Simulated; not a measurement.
# How the lattice of BP takes up heat

BP, cubic, space group F4̄3m (No. 216), a = 4.487 Å. The phonons behind the curve were computed with LDA by density-functional perturbation theory on 4 × 4 × 4 wavevectors (a plane-wave cutoff of 420 eV and 8 × 8 × 8 k-points).

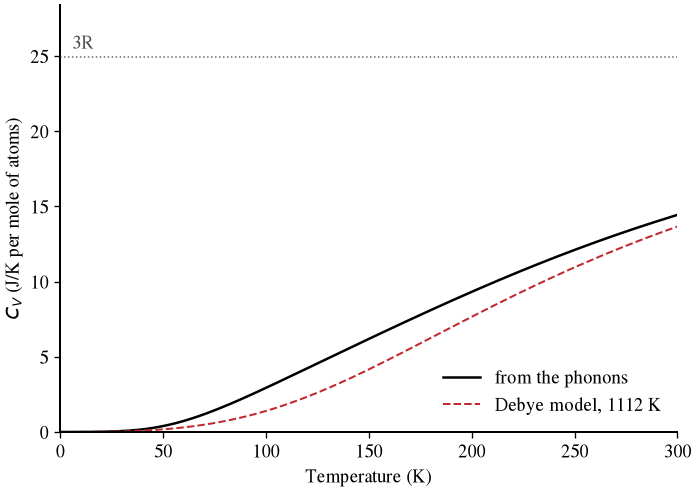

At 300 K the heat capacity is 14.4 J/K per mole of atoms, 58 % of the classical 3R = 24.9. Half of 3R is reached at 257 K. The highest phonon frequency is 831 cm⁻¹, which corresponds to 1196 K: far below that temperature the stiffest modes are hardly excited. The dashed line is a Debye model with 1112 K, taken from the second moment of the spectrum. It departs most near 144 K, where it is 2.0 J/K lower than the sum over the computed modes. All of this is harmonic, at constant volume.

Run time: 49 s on 2 threads of Arm Neoverse V1, shared host (DFPT phonons, LDA, BP, 2 atoms, k-mesh 8×8×8, cutoff 420 eV, q-mesh 4×4×4).
